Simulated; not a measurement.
# Effective band structure of CaSnF6

Wanted: the spectral function A(k,E) of CaSnF6 along the parent's path. Spin–orbit coupling is left out of the bands unless a step names it.

Program: an electronic-structure code. Level of theory: DFT, r2SCAN, plane-wave PAW, default files, scalar-relativistic. Results are calculated unless marked as measured.

## Step 1: Starting point

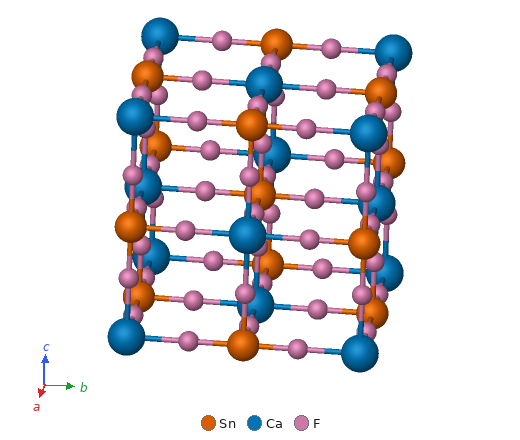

The starting structure, seen slightly off an axis (tin orange, calcium blue, fluorine pink). This picture shows the conventional cell, with its axes. Some periodic images of atoms are drawn too.

As a file:

```cif
data_structure
_symmetry_space_group_name_H-M 'Fm-3m'
_symmetry_Int_Tables_number 225
_cell_length_a 8.4378
_cell_length_b 8.4378
_cell_length_c 8.4378
_cell_angle_alpha 90.000
_cell_angle_beta 90.000
_cell_angle_gamma 90.000
_cell_volume 600.75
loop_
_atom_site_label
_atom_site_type_symbol
_atom_site_symmetry_multiplicity
_atom_site_Wyckoff_symbol
_atom_site_fract_x
_atom_site_fract_y
_atom_site_fract_z
_atom_site_occupancy
Sn1 Sn 4 b 0.50000 0.00000 0.00000 1
Ca1 Ca 4 a 0.00000 0.00000 0.00000 1
F1 F 24 e 0.50000 0.76606 0.00000 1
```

## Step 2: Unfolding onto the small cell

The supercell folds the bands of 2 small cells together. Projecting each state on the small cell's wave vectors undoes that and gives the initial-state part of what angle-resolved photoemission maps, without matrix elements.

input.yaml

```yaml
crystal:
  lattice:
    - [0.0, 4.2189248981, 4.2189248981]
    - [4.2189248981, 0.0, 4.2189248981]
    - [4.2189248981, 4.2189248981, 0.0]
  atoms:
    - { symbol: Sn, position: [0.5, 0.5, 0.5] }
    - { symbol: Ca, position: [0.0, 0.0, 0.0] }
    - { symbol: F, position: [0.26605945, 0.73394055, 0.26605945] }
    - { symbol: F, position: [0.73394055, 0.26605945, 0.26605945] }
    - { symbol: F, position: [0.26605945, 0.73394055, 0.73394055] }
    - { symbol: F, position: [0.26605945, 0.26605945, 0.73394055] }
    - { symbol: F, position: [0.73394055, 0.26605945, 0.73394055] }
    - { symbol: F, position: [0.73394055, 0.73394055, 0.26605945] }
kpoints:
  mp_grid: { grid: [6, 6, 6] }
  band_path:
    path:
      - [[0.0, 0.0, 0.0], [0.5, 0.0, 0.5], [0.625, 0.25, 0.625]]
      - [[0.375, 0.375, 0.75], [0.0, 0.0, 0.0], [0.5, 0.5, 0.5], [0.5, 0.25, 0.75], [0.5, 0.0, 0.5]]
    npoints: 8
scf:
  occupations: { method: fermi_dirac, width: 0.02 }
  n_extra_bands: 10
hamiltonian:
  xc: r2scan
  pseudopotentials: { kind: paw }
output:
  forces: true
  stress: true
  dos:
    projected: true
    de: 0.05
    e_range: [-30, 12]
    nscf_kmesh: { grid: [8, 8, 8] }
  fatbands: true
  eigenstates:
    kpoints:
      - [0.0, 0.0, 0.0]
      - [0.0625, 0.0, 0.0625]
      - [0.125, 0.0, 0.125]
      - [0.1875, 0.0, 0.1875]
      - [0.25, 0.0, 0.25]
      - [0.3125, 0.0, 0.3125]
      # [... 45 more points ...]
      - [-0.375, -0.375, 0.0]
      - [-0.4375, -0.4375, 0.0]
    e_range: [-7.0, 6.0]
    unfold: { supercell_matrix: [[0, 1, 1], [1, 0, 1], [1, 1, 0]] }
```

Launch:

```bash
$ dft run input.yaml --threads 4 --pin off --max-ram 8192MiB --backend cpu --events-out ev --progress --plain --runs-dir out
```

Numbers of over 12 decimals in the logs are rounded to 6 here.

Output:

```text
scf.n_extra_bands = 10 over 33 filled bands (N_el = 66.0): the run solves 43 bands
Engine: dft, x86_64-unknown-linux-gnu
Pseudopotentials: kind: paw
Pseudopotential: Sn, paw, valence charge 14, recommended cutoff 500 eV (meta_gga), Sn.paw
Pseudopotential: Ca, paw, valence charge 10, recommended cutoff 500 eV (meta_gga), Ca.paw
Pseudopotential: F, paw, valence charge 7, recommended cutoff 500 eV (meta_gga), F.paw
Functional definition: r2SCAN
  parameter k0 = 0.174
  parameter k1 = 0.065
  parameter a1 = 4.9479
  exchange = r2scan_x(k0 = k0, k1 = k1, a1 = a1)
  correlation = r2scan_c
Crystal: 8 atoms, lattice volume = 150.188 Å³
Basis set: ecut = 500 eV, 3839 PW (Γ), exchange–correlation on 180×180×180 points (64 copies of the dense FFT grid, shifted against one another)
Bands: 43, of which v1, the nominal top of the filled ones, is band 33 counted from 1 (32 counted from 0)
Symmetry: 48 space group operations
Space group: Fm-3m (ITA 225), of the structure as read, at distance tolerance 5.3e-5 Å
k-points: 16 of 216
Non-local potential: Sn, projectors of the file, l = 0: 2, l = 1: 2, l = 2: 2, l = 3: 2
Non-local potential: Ca, projectors of the file, l = 0: 3, l = 1: 2, l = 2: 2
Non-local potential: F, projectors of the file, l = 0: 2, l = 1: 2, l = 2: 1
PAW form: soft (Blöchl's): semilocal exchange-correlation on the pseudo side does not see the compensation charge
PAW frozen core: Sn, regenerated for the run's functional (the file was generated under x = pbe(κ = 0.804, μ = 0.219515), c = pbe(β = 0.066725))
PAW frozen core: Ca, regenerated for the run's functional (the file was generated under x = pbe(κ = 0.804, μ = 0.219515), c = pbe(β = 0.066725))
PAW frozen core: F, regenerated for the run's functional (the file was generated under x = pbe(κ = 0.804, μ = 0.219515), c = pbe(β = 0.066725))
PAW one-centre angular grid: Sn, 590 points (default); XC on 249 of its mesh's 2787 points in the sphere
PAW one-centre angular grid: Ca, 302 points (default); XC on 160 Gauss nodes
PAW one-centre angular grid: F, 302 points (default); XC on 160 Gauss nodes
Initial density: superposition of atomic densities (neutral atoms: chi_scale 0, normalization atom), corrected by the library's trained network
Initial wavefunctions: pseudopotential atomic-orbital guess
Functional: x = r2scan, c = r2scan; τ floored in thin density (d = 2e-4 eV/Å³)
SCF iter   1: F=—  HF=-12727.879699 eV  |F-HF|=—  |Δ(HF+E_count)|=         —  Δρ=9.32e-3  dr2=1.04e-1  dr2_τ=2.20e-1  ethr=1.77e-3  ⟨swp⟩=9.3  Hψ=3848  notcnv=0  defer=6
preconditioner: auto → Resta (q_TF=auto, 2.379 Å⁻¹)  ε∞=2.4  [insulator: Δε(μ)=6.767 eV  Ē_g=20.601 eV  σ=0.020 eV  W_gap=1.00  n_scr=26 (ndim 8)  ℏωp=24.2 eV  f_vac=0.340  D(μ)=0.00/eV (n_scr^D=0)  ε∞_Penn≈2.4]
SCF iter   2: F=—  HF=-12727.996099 eV  |F-HF|=—  |Δ(HF+E_count)|=   1.16e-1  Δρ=4.26e-3  dr2=9.46e-3  dr2_τ=2.37e-3  ethr=1.57e-4  ⟨swp⟩=3.1  Hψ=1499  notcnv=0  defer=60
SCF iter   3: F=—  HF=-12727.996379 eV  |F-HF|=—  |Δ(HF+E_count)|=   2.80e-4  Δρ=1.62e-3  dr2=2.23e-3  dr2_τ=2.57e-4  ethr=1.43e-5  ⟨swp⟩=3.2  Hψ=1180  notcnv=0  defer=60
SCF iter   4: F=—  HF=-12727.996063 eV  |F-HF|=—  |Δ(HF+E_count)|=   3.16e-4  Δρ=2.24e-4  dr2=3.59e-5  dr2_τ=7.24e-6  ethr=3.38e-6  ⟨swp⟩=2.1  Hψ=1023  notcnv=0  defer=60
SCF iter   5: F=—  HF=-12727.996209 eV  |F-HF|=—  |Δ(HF+E_count)|=   1.45e-4  Δρ=4.10e-5  dr2=3.05e-6  dr2_τ=3.56e-7  ethr=5.43e-8  ⟨swp⟩=2.1  Hψ=973  notcnv=0  defer=60
SCF iter   6: F=—  HF=-12727.996216 eV  |F-HF|=—  |Δ(HF+E_count)|=   7.71e-6  Δρ=8.00e-6  dr2=2.12e-7  dr2_τ=1.17e-8  ethr=4.61e-9  ⟨swp⟩=2.1  Hψ=897  notcnv=0  defer=60
SCF iter   7: F=-12727.996217 eV  HF=-12727.996217 eV  |F-HF|=6.60e-8  |Δ(HF+E_count)|=   1.04e-6  Δρ=1.97e-6  dr2=1.03e-8  dr2_τ=6.48e-10  ethr=1.52e-10  ⟨swp⟩=11.9  Hψ=3448  notcnv=0
SCF 1 converged in 7 iterations: F = -12727.996217 eV  dr2 = 1.03e-8
  greatest PAW one-centre occupation: 0.997 electrons in one spin orbital (limit 2), on the Sn atom at site 0 (counted from 0), in its partial waves of l = 2
NSCF: frozen V_eff on 50 k-points
NSCF: frozen V_eff on 29 k-points
[...]
SCF converged after 7 iterations
Free energy (F): -12727.996217 eV
Harris-Foulkes:  -12727.996217 eV  (|F-HF|=6.60e-8)
Internal energy: -12727.996217 eV  (E = F + TS)
E sigma→0 (E₀):  -12727.996217 eV
Fermi energy:    1.684525 eV
--- Per-component energies (eV) ---
  E_band       = -767.676734
  E_kinetic    = 1715.250344
  E_local      = -7228.230823  (includes V_loc(G=0)·N_el)
  E_nonlocal   = 471.172341
  E_hartree    = 3030.364107
  E_xc         = -981.626911
  E_vxc        = -990.435158  (∫ρ·V_xc dr)
  E_paw        = -6257.816337  (= ΣΔE_a)
  E_vpaw       = -866.515366  (= ΣTr[D̂ρ^β])
  E_aug_tail   = 0.006308  (compensation charges beyond the density's cutoff)
  E_vtau       = 70.350047  (kinetic-family band-sum trace: ∫τ·v_τ [+ j·A + Jᵃ·Aᵃ] dr)
  E_ewald      = -3477.441553
  E_core_change = 0.326305  (= ΣΔE_core)
  E_smearing   = -0.000000  (= −TS)
  E_closure    = -0.000000  (closes the sum)
  Σ components = -12727.996217   (vs F -12727.996217, Δ=0.00e0)
--- Forces (eV/Å), atoms counted from 1 ---
  atom   1  Sn     0.00000000    -0.00000000     0.00000000
  atom   2  Ca     0.00000000     0.00000000     0.00000000
  atom   3  F     -0.00000000     0.11826979    -0.00000000
  atom   4  F      0.11826979     0.00000000     0.00000000
  atom   5  F     -0.11826979    -0.00000000    -0.00000000
  atom   6  F      0.00000000     0.00000000     0.11826979
  atom   7  F      0.00000000    -0.11826979     0.00000000
  atom   8  F      0.00000000     0.00000000    -0.11826979
  max |Σ_I F_I| component: 8.33e-17 eV/Å
--- Stress (GPa, compression-positive) ---
       -0.508247       0.000000      -0.000000
        0.000000      -0.508247      -0.000000
       -0.000000      -0.000000      -0.508247
  P = ⅓ Tr σ = -0.5082 GPa (-5.082 kbar)
--- Band table (eV; the first three rows and the last of 16) ---
  k-point 0: bands = [... 29 lower, -2.1705, -1.6486, -1.6486, -1.6486, 4.9499, 8.8424, 9.0291, 9.0291, ... 6 higher]
  k-point 1: bands = [... 29 lower, -2.1452, -1.6919, -1.6919, -1.6765, 5.1745, 8.7955, 8.9795, 9.0419, ... 6 higher]
  k-point 2: bands = [... 29 lower, -2.0825, -1.7854, -1.7854, -1.7442, 5.6924, 8.6102, 8.9315, 9.0659, ... 6 higher]
  k-point 15: bands = [... 29 lower, -2.2390, -2.1172, -1.9296, -1.7265, 5.7730, 8.8575, 8.9293, 9.1547, ... 6 higher]
```

It took 6.4 s on 4 threads of AMD EPYC 9R45, shared host; peak memory 0.96 GiB; 24 s of CPU time.

Numbers from this step:

| Item | Value |
| --- | --- |
| free energy | -12727.9962 eV |
| Fermi energy | 1.685 eV |
| symmetry operations | 48 |
| pressure | -0.5082 GPa |
| gap on the k-mesh | 6.598 eV |
| zero of energy | valence-band maximum |
| share of occupied states in no projected shell | 0.0048 of the occupied states in the window |
| gap on the path | 6.598 eV |
| least direct gap on the path | 6.598 eV |
| valence top on path | 0 eV |

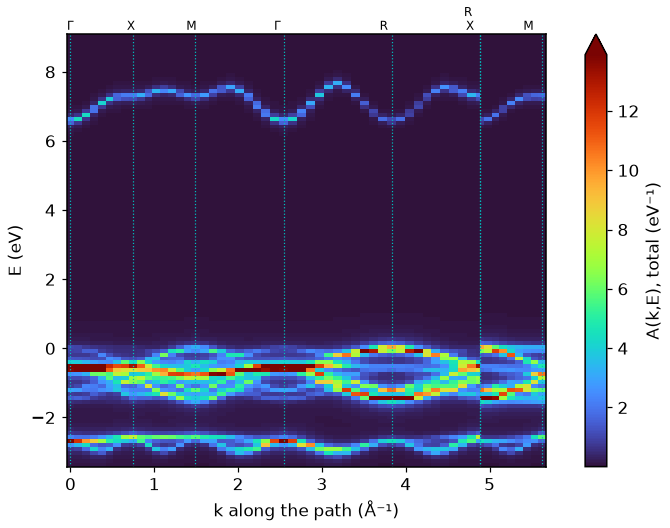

A(k,E), total over k along the path and E. Zero: valence-band maximum.

The electronic bands at the labelled points (eV, zero at the valence-band maximum; v1 is the highest filled band, c1 the lowest empty one):

| point | v4 | v3 | v2 | v1 |
| --- | --- | --- | --- | --- |
| Γ | -0.52 | 0.00 | 0.00 | 0.00 |
| X | -0.55 | -0.47 | -0.47 | 0.00 |
| U | -0.50 | -0.39 | -0.31 | -0.08 |
| jump to K | -0.50 | -0.39 | -0.31 | -0.08 |
| Γ | -0.52 | 0.00 | 0.00 | 0.00 |
| L | -0.39 | -0.18 | -0.18 | -0.14 |
| W | -0.61 | -0.47 | -0.17 | -0.17 |
| X | -0.55 | -0.47 | -0.47 | 0.00 |

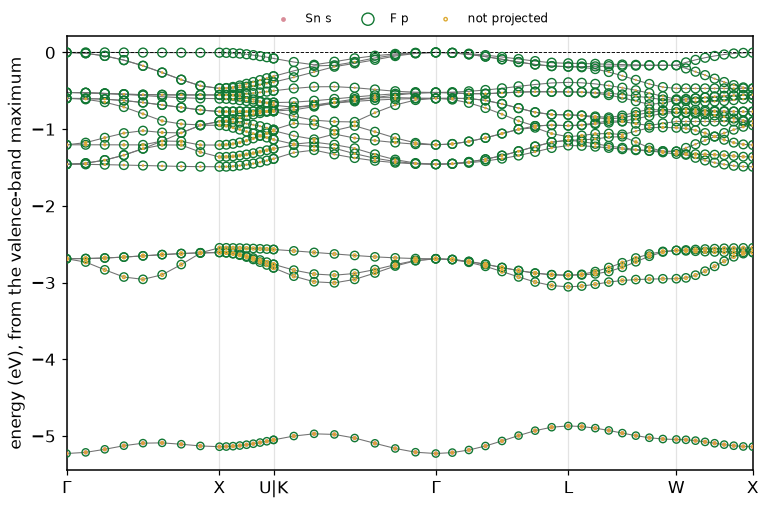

Electronic bands along the path; dots are coloured as in the legend, and their area grows with the weight.

Peaks of A(k,E) at the labelled points: for each region the eleven nearest the zero at most, each over 6 % of that point's highest, and the highest may be left out; weight and spread sum the levels within three half widths or 0.3 eV, so near peaks share levels. Peaks of the spectral function:

| point | weight on | E (eV) | A (1/eV) | weight near the peak | rms spread of levels (eV) |
| --- | --- | --- | --- | --- | --- |
| Γ | total | -2.69 | 14.59 | 2.295 | 0 |
| Γ | total | -1.45 | 1.568 | 0.647 | 0.12 |
| Γ | total | -1.21 | 3.005 | 0.647 | 0.12 |
| Γ | total | -0.59 | 22.89 | 5.473 | 0.038 |
| Γ | total | -0.53 | 23.17 | 5.473 | 0.038 |
| Γ | total | -0.01 | 1.694 | 0.223 | 0 |
| Γ | total | 6.59 | 4.425 | 0.703 | 0 |
| X | total | -2.61 | 10.08 | 1.782 | 0.024 |
| X | total | -1.37 | 4.247 | 0.885 | 0.08 |
| X | total | -1.21 | 2.265 | 1.714 | 0.202 |
| X | total | -0.91 | 10.22 | 2.101 | 0.054 |
| X | total | -0.57 | 16.37 | 3.955 | 0.073 |
| X | total | 7.29 | 3.421 | 0.551 | 0 |
| M | total | -2.57 | 5.792 | 1.218 | 0.03 |
| M | total | -1.49 | 6.546 | 2.115 | 0.127 |
| M | total | -1.37 | 4.031 | 2.115 | 0.127 |
| M | total | -1.21 | 5.82 | 2.286 | 0.163 |
| M | total | -0.91 | 8.415 | 2.899 | 0.067 |
| M | total | -0.77 | 12.33 | 4.191 | 0.167 |
| M | total | -0.47 | 7.382 | 1.292 | 0.041 |
| M | total | -0.01 | 6.044 | 0.926 | 0 |
| M | total | 7.29 | 2.794 | 0.449 | 0 |
| R | total | -2.69 | 4.52 | 0.705 | 0 |
| R | total | -1.47 | 17.53 | 4.353 | 0.122 |
| R | total | -1.21 | 10.69 | 4.353 | 0.122 |
| R | total | -0.59 | 2.617 | 0.527 | 0.038 |
| R | total | -0.01 | 17.42 | 2.777 | 0 |
| R | total | 6.59 | 1.874 | 0.297 | 0 |

Edge weights, by row:

| state (among the solved points) | E (eV) | k1 | k2 | k3 | weight |
| --- | --- | --- | --- | --- | --- |
| valence top | 0 | 0.5 | 0.5 | 0.5 | 0.926 |
| valence top | 0 | 0 | 0 | 0 | 0.074 |
| conduction bottom | 6.598 | 0 | 0 | 0 | 0.703 |
| conduction bottom | 6.598 | 0.5 | 0.5 | 0.5 | 0.297 |

The DOS has structure finer than the step of the table below, so its rows give means over 2.5 eV, whole bins alone (the curve runs from -23.2 to 12.3 eV). Peaks (eV: height): total -21.69: 40, -20.99: 34.0, -18.39: 60, -0.59: 37.2; F 2p -2.69: 15.2, -1.19: 24.7, -0.59: 36.8, -0.19: 19.9; Sn 5p -20.99: 2.75, 10.31: 2.31, 11.21: 1.77, 11.81: 3.47; Sn 5s -21.49: 1.80, -4.99: 2.66, 7.51: 4.08, 10.31: 0.489; Ca 3d* 10.71: 26.6, 11.81: 4.24.

* holds the states left over by the projection beside any projected weight of its own. Table of DOS by E, zero at the valence-band maximum; means over each step; 7 of 10 lines; values in states/eV/cell:

| E (eV) | total | F 2p | Sn 5p | Sn 5s | Ca 3d* | F 2s | Sn 4d |
| --- | --- | --- | --- | --- | --- | --- | --- |
| -20.0 | 2.40 | 0.00243 | 0.197 | 9.0e-4 | 0 | 2.13 | 0.00227 |
| -17.5 | 6.40 | 0.0795 | 0.00233 | 0.00206 | 0 | 0.450 | 3.57 |
| -15.0 | 0 | 0 | 0 | 0 | 0 | 0 | 0 |
| -12.5 | 0 | 0 | 0 | 0 | 0 | 0 | 0 |
| -10.0 | 0 | 0 | 0 | 0 | 0 | 0 | 0 |
| -7.5 | 0 | 0 | 0 | 0 | 0 | 0 | 0 |
| -5.0 | 0.800 | 0.537 | 2.3e-4 | 0.199 | 0.0104 | 0.0441 | 0 |
| -2.5 | 3.68 | 3.35 | 0.196 | 6.0e-4 | 0.0481 | 0.0347 | 0.00816 |
| 0.0 | 9.92 | 9.75 | 0.0376 | 7.5e-4 | 0.0653 | 0.00484 | 0.0388 |
| 2.5 | 0 | 0 | 0 | 0 | 0 | 0 | 0 |
| 5.0 | 0 | 0 | 0 | 0 | 0 | 0 | 0 |
| 7.5 | 0.800 | 0.194 | 0.00249 | 0.450 | 0.0371 | 0.0535 | 0 |
| 10.0 | 3.39 | 0.0863 | 0.388 | 0.0350 | 2.59 | 0.0634 | 8.2e-5 |

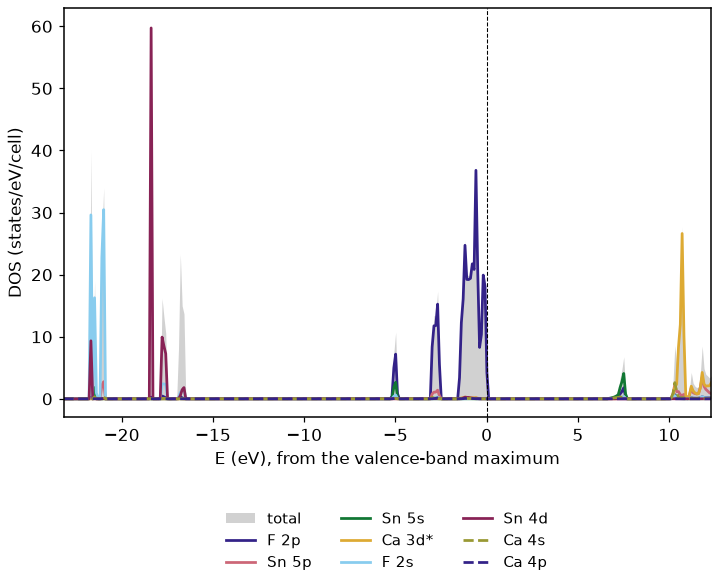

DOS against E.

Simulated valence spectra by photon energy, shown to 13 eV, since a deeper line would dwarf them at some energies; the 100 % can be that line's tail at the edge; this run's widths, added to any smearing of the DOS itself: Gaussian 0.2 eV, Lorentzian 0.2 eV plus 0.03 an eV of depth. The intensity by binding energy, zero at the valence-band maximum; values in % of the maximum within 13 eV:

| binding energy (eV) | 21.2 eV | 40.8 eV | 1486.7 eV | 2150 eV | 8047.8 eV |
| --- | --- | --- | --- | --- | --- |
| -1 | 1.91 | 1.93 | 2.58 | 2.68 | 1.27 |
| 0 | 39.0 | 39.1 | 36.9 | 34.7 | 10.3 |
| 1 | 86.9 | 87.1 | 99.6 | 99.5 | 38.0 |
| 2 | 6.56 | 6.53 | 8.47 | 8.96 | 5.20 |
| 3 | 25.6 | 25.0 | 33.4 | 37.2 | 30.3 |
| 4 | 1.68 | 1.69 | 3.91 | 4.81 | 5.72 |
| 5 | 9.92 | 10.1 | 33.1 | 46.8 | 97.1 |
| 6 | 0.685 | 0.725 | 3.18 | 4.13 | 5.44 |
| 7 | 0.286 | 0.331 | 2.36 | 2.95 | 2.55 |
| 8 | 0.177 | 0.232 | 2.49 | 3.09 | 2.26 |
| 9 | 0.125 | 0.192 | 2.89 | 3.58 | 2.43 |
| 10 | 0.0939 | 0.178 | 3.52 | 4.37 | 2.85 |
| 11 | 0.0736 | 0.184 | 4.49 | 5.57 | 3.55 |
| 12 | - | 0.209 | 6.02 | 7.46 | 4.68 |

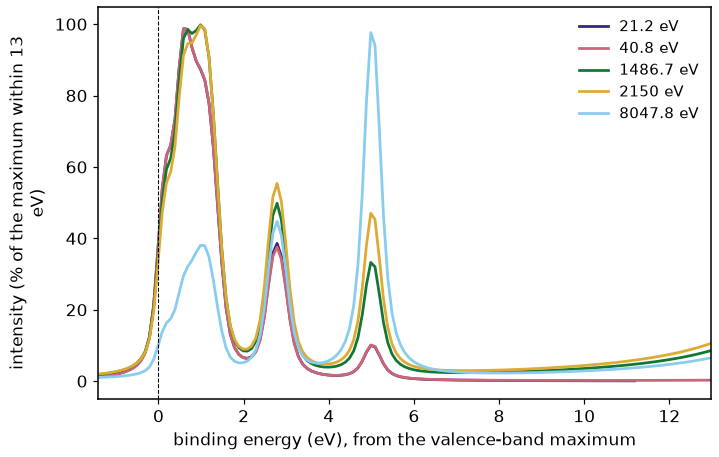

Intensity against binding energy.

Maxima picked by a test of local sharpness, so broad peaks and shoulders can be missing; peaks within 0.45 eV of a curve's cut are left out. Valence peaks, by row:

| photon energy (eV) | binding energy (eV) | height (% of the maximum within 13 eV) | main shell | its share (%) |
| --- | --- | --- | --- | --- |
| 21.2 | 5.011 | 10.2 | F 2p | 96.73 |
| 21.2 | 2.761 | 38.73 | F 2p | 94.82 |
| 21.2 | 0.6114 | 100 | F 2p | 98.89 |
| 40.8 | 21.56 | 6.358 | F 2s | 55.25 |
| 40.8 | 18.36 | 19.55 | Sn 4d | 95.84 |
| 40.8 | 16.81 | 7.707 | Ca 3p | 49.79 |
| 40.8 | 5.011 | 10.34 | F 2p | 95.73 |
| 40.8 | 2.761 | 37.72 | F 2p | 97.7 |
| 40.8 | 0.6114 | 100 | F 2p | 99.24 |
| 1487 | 21.51 | 336 | F 2s | 70.92 |
| 1487 | 18.36 | 711.2 | Sn 4d | 95.73 |
| 1487 | 16.76 | 304 | Ca 3p | 55.71 |
| 1487 | 5.011 | 34 | Sn 5s | 45.54 |
| 1487 | 2.761 | 50.03 | F 2p | 66.74 |
| 1487 | 1.011 | 100 | F 2p | 77.58 |
| 1487 | 0.6614 | 98.69 | F 2p | 90.74 |
| 2150 | 21.51 | 434.4 | F 2s | 71.56 |
| 2150 | 18.36 | 882.9 | Sn 4d | 95.73 |
| 2150 | 16.76 | 367.2 | Ca 3p | 54.07 |
| 2150 | 5.011 | 48.1 | Sn 5s | 57.04 |
| 2150 | 2.761 | 55.61 | F 2p | 55.34 |
| 2150 | 1.011 | 100 | F 2p | 71.5 |
| 8048 | 21.21 | 388.8 | F 2s | 82.88 |
| 8048 | 18.36 | 483.2 | Sn 4d | 93.86 |
| 8048 | 16.76 | 214.1 | Ca 3p | 51.34 |
| 8048 | 5.011 | 100 | Sn 5s | 86.38 |
| 8048 | 2.761 | 44.84 | Sn 5p | 59.2 |
| 8048 | 1.061 | 38.33 | F 2p | 47.94 |

Shapes are the site's partial DOS without matrix elements, which overweights lines from ligand s bands. Table of intensity, F K by emission energy less the core level's binding energy, zero at the valence-band maximum; read off at these points:

| emission energy less the core level's binding energy (eV) | intensity, F K (% of the unpolarised maximum) |
| --- | --- |
| -23.0 | 0.0384 |
| -22.0 | 0.115 |
| -21.0 | 0.111 |
| -20.0 | 0.0655 |
| -19.0 | 0.137 |
| -18.0 | 0.420 |
| -17.0 | 0.422 |
| -16.0 | 0.164 |
| -15.0 | 0.0722 |
| -14.0 | 0.0639 |
| -13.0 | 0.0681 |
| -12.0 | 0.0783 |
| -11.0 | 0.0944 |
| -10.0 | 0.119 |
| -9.0 | 0.157 |
| -8.0 | 0.222 |
| -7.0 | 0.365 |
| -6.0 | 1.16 |
| -5.0 | 6.87 |
| -4.0 | 2.78 |
| -3.0 | 23.8 |
| -2.8 | 27.0 |
| -2.0 | 16.6 |
| -1.0 | 92.3 |
| -0.8 | 99.5 |
| 0.0 | 48.8 |
| 1.0 | 3.07 |

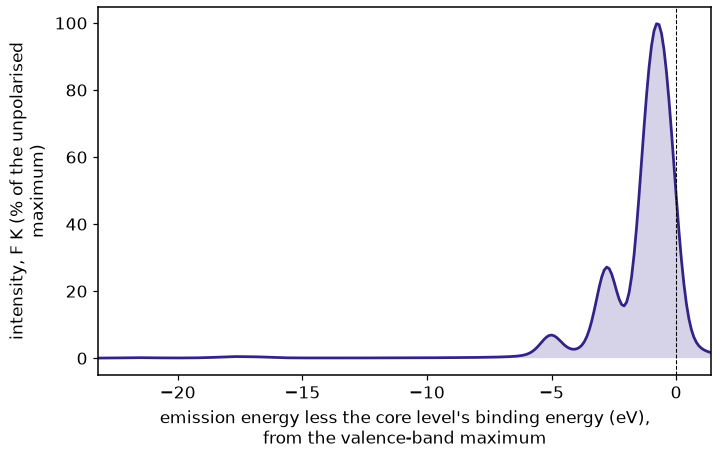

Intensity, F K against emission energy less the core level's binding energy.

[end of part 1 of 2]

[Logs are printed without paths, hosts, clocks, repeated set-up lines and the standing remarks that a program may print on its own settings, such as how far it seeks lower states.]

[Hosts, paths, dates, database ids (printed as entryN), source tags and the programs' standing remarks are cut or masked in the printed files.]

[Maps of the electrostatic potential energy from the program leave out the sawtooth potential of an applied field or a dipole correction, so their vacuum need not be flat; work functions include it.]
